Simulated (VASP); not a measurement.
# BaTiO3: structure and properties in VASP, part 3 of 6

Wanted: the relaxed cell of BaTiO3 and its properties. Left out of this account: 1 further run (relaxation: it shows nothing beyond the runs told). The start is a cell from a database of measured crystal structures.

VASP 6.6.1; PBEsol; plane waves and PAW (Ba_sv, Ti_sv, O).

So far, gap on the k-mesh (eV): 1.84 in steps 2, 3 and 4.

## (6) Total and projected DOS (PBEsol)

A density of states needs more k-points than a total energy; ISMEAR = -5 takes tetrahedra, and LORBIT projects the states on the PAW spheres. The mesh is finer than in the run before.

INCAR reads:

```
SYSTEM = BaTiO3
PREC = Accurate
ENCUT = 520
EDIFF = 1E-06
NELM = 100
ISMEAR = -5
SIGMA = 0.05
LREAL = .FALSE.
ALGO = Normal
GGA = PS
NBANDS = 35
LASPH = .TRUE.
LORBIT = 11
LWAVE = .FALSE.
LCHARG = .FALSE.
KPAR = 4
NEDOS = 2001
```

POSCAR reads:

```
BaTiO3
1.0
    3.9843571932      0.0000000000      0.0000000000
    0.0000000000      3.9843571932      0.0000000000
    0.0000000000      0.0000000000      3.9843571932
Ba Ti O
1 1 3
Direct
    0.5000000000      0.5000000000      0.5000000000
    0.0000000000      0.0000000000      0.0000000000
    0.5000000000      0.0000000000      0.0000000000
    0.0000000000      0.5000000000      0.0000000000
    0.0000000000      0.0000000000      0.5000000000
```

KPOINTS reads:

```
Automatic mesh
0
Gamma
7 7 7
0 0 0
```

Potentials, in the order of the species: Ba_sv, Ti_sv and O (PBE family, release 64).

Run with:

```
mpirun -np 4 vasp_std
```

The program printed:

```text
[... set-up lines as in an earlier step ...]
 entering main loop
       N       E                     dE             d eps       ncg     rms          rms(c)
DAV:   1     0.385345312450E+03    0.38535E+03   -0.19596E+04  1400   0.123E+03
DAV:   2    -0.141501107144E+02   -0.39950E+03   -0.37199E+03  1510   0.345E+02
DAV:   3    -0.505151222116E+02   -0.36365E+02   -0.35676E+02  1698   0.109E+02
DAV:   4    -0.522515042263E+02   -0.17364E+01   -0.17292E+01  1991   0.202E+01
DAV:   5    -0.522782368393E+02   -0.26733E-01   -0.26709E-01  1794   0.254E+00    0.229E+01
DAV:   6    -0.425156039957E+02    0.97626E+01   -0.28397E+01  1741   0.522E+01    0.987E+00
DAV:   7    -0.421492810002E+02    0.36632E+00   -0.54612E+00  1690   0.173E+01    0.693E+00
DAV:   8    -0.420014035699E+02    0.14788E+00   -0.90566E-01  1785   0.831E+00    0.240E+00
DAV:   9    -0.420327129797E+02   -0.31309E-01   -0.15768E-01  1770   0.231E+00    0.202E+00
DAV:  10    -0.419834717680E+02    0.49241E-01   -0.20151E-01  1513   0.399E+00    0.284E-01
DAV:  11    -0.419818285889E+02    0.16432E-02   -0.13215E-02  1690   0.111E+00    0.221E-01
DAV:  12    -0.419816534175E+02    0.17517E-03   -0.17297E-03  1777   0.347E-01    0.493E-02
DAV:  13    -0.419816277258E+02    0.25692E-04   -0.24720E-04  1720   0.140E-01    0.275E-02
DAV:  14    -0.419816229069E+02    0.48190E-05   -0.26054E-05  1766   0.437E-02    0.366E-03
DAV:  15    -0.419816229059E+02    0.98044E-09   -0.18019E-06  1510   0.110E-02
   1 F= -.41981623E+02 E0= -.41981623E+02  d E =0.000000E+00
```

It took 15 s on 4 MPI ranks of AMD EPYC 7R43, shared host; peak memory 0.63 GiB.

OUTCAR, selected parts (step 6):

```text
   k-points           NKPTS =     20   k-points in BZ     NKDIM =     20   number of bands    NBANDS=     35

   NELECT =      40.0000    total number of electrons

 E-fermi :   3.7417

 k-point     1 :       0.0000    0.0000    0.0000
  band No.  band energies     occupation
    ...
     16       2.6650      2.00000
     17       2.6650      2.00000
     18       3.6656      2.00000
     19       3.6656      2.00000
     20       3.6656      2.00000
     21       5.5216      0.00000
     22       5.5216      0.00000
     23       5.5216      0.00000
     24       7.8262      0.00000
     25       7.8262      0.00000
    ...

  Total       -0.0042954     -0.0042954     -0.0042954     -0.0000000     -0.0000000     -0.0000000
  in kB       -0.1088033     -0.1088033     -0.1088033     -0.0000000     -0.0000000     -0.0000000
  external PRESSURE =      -0.1088033 kB  Pullay stress =       0.0000000 kB

 POSITION                                       TOTAL-FORCE (eV/Angst)
 -----------------------------------------------------------------------------------
      1.99218      1.99218      1.99218         0.000000      0.000000      0.000000
      0.00000      0.00000      0.00000         0.000000      0.000000      0.000000
      1.99218      0.00000      0.00000         0.000000      0.000000      0.000000
      0.00000      1.99218      0.00000         0.000000      0.000000      0.000000
      0.00000      0.00000      1.99218         0.000000      0.000000      0.000000
 -----------------------------------------------------------------------------------
    total drift:                                0.000000     -0.000000      0.000000

  FREE ENERGIE OF THE ION-ELECTRON SYSTEM (eV)
  ---------------------------------------------------
  free  energy   TOTEN  =       -41.9816229059 eV

  energy  without entropy=      -41.9816229059  energy(sigma->0) =      -41.98162291

[... 6 parts as in an earlier step ...]

[... 10 further parts left out ...]
```

This step gave:

```
irreducible k-points           : 20
Fermi energy                   : 3.742 eV
pressure                       : -0.01088 GPa
valence top at k               : 0.4286, 0.4286, 0.4286
gap on the k-mesh              : 1.788 eV
least direct gap on the k-mesh : 1.856 eV
```

The density of states has structure finer than the step of the table below, so its rows give means over 1 eV, whole bins alone (the curve runs from -12.0 to 7.38 eV). Peaks (eV: height): total -9.9: 13.3, -9.5: 11.1, -2.7: 8.73, -2.4: 9.38; O p -3.2: 2.66, -2.7: 4.52, -2.4: 4.36, -0.9: 5.71; Ti d -2.4: 1.20, 3.5: 5.57, 4.9: 1.31; Ba p -9.9: 11.3, -9.5: 9.76; Ba d -2.7: 0.308, -0.9: 0.140.

States under -12.0 eV and over 7.4 eV are left out. The density of states by energy, zero at the valence-band top; means over each step; 7 of 8 lines; values in states/eV/cell:

```csv
energy (eV),total,O p,Ti d,Ba p,Ba d,Ti p,Ti s
-11,0.0390,0.00149,3.0e-4,0.0306,1.7e-5,0,0
-10,5.36,0.103,0.0171,4.56,0.00305,0.00243,5.4e-4
-9,0.603,0.00367,0.00116,0.531,1.5e-4,2.8e-4,1.7e-4
-8,0,0,0,0,0,0,0
-7,0,0,0,0,0,0,0
-6,0,0,0,0,0,0,0
-5,0,0,0,0,0,0,0
-4,2.53,1.27,0.455,0.0132,0.0236,0.0344,0.123
-3,4.90,2.49,0.626,0.116,0.108,0.175,0.0257
-2,4.11,2.16,0.388,0.192,0.0987,0.0654,0.0170
-1,4.74,3.10,0.129,0.104,0.0767,0.0378,0.00647
0,1.73,1.23,0.0209,0.0247,0.0187,0.00543,1.4e-4
1,0,0,0,0,0,0,0
2,0.644,0.0416,0.494,2.2e-4,0.00869,6.8e-5,8.4e-5
3,2.61,0.324,1.94,0.00305,0.0284,0.00121,4.1e-4
4,3.01,0.381,2.30,0.00699,0.0341,0.00330,8.8e-4
5,1.36,0.111,1.05,3.3e-4,0.0242,0.0150,0.0142
6,1.40,0.184,0.717,0.00210,0.198,0.0173,0.0146
```

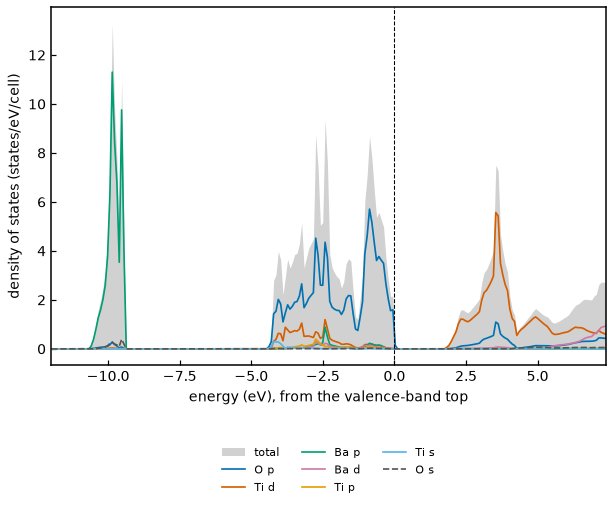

Density of states against energy.

The gap on this mesh is 1.79 eV, over the 1.72 eV of the band run, since this mesh misses a band edge. In the top eV of the valence band the largest shares in the PAW spheres are O p 68 %. The rest lies in smaller channels or between the spheres.

[end of part 3 of 6]

[Lines on the potential files, build, host, timing and source positions are cut from VASP's logs without a mark.]

[Logs are printed without paths, hosts, clocks, repeated set-up lines and the standing remarks that a program may print on its own settings, such as how far it seeks lower states.]

[Hosts, paths, dates, database ids (printed as entryN), source tags and the programs' standing remarks are cut or masked in the printed files.]

[A measured line is paired with the nearest computed mode of its activity, which favours agreement.]

[In band tables of VASP the shares of atoms and orbitals are scaled to a sum of 1 inside the atoms' spheres.]
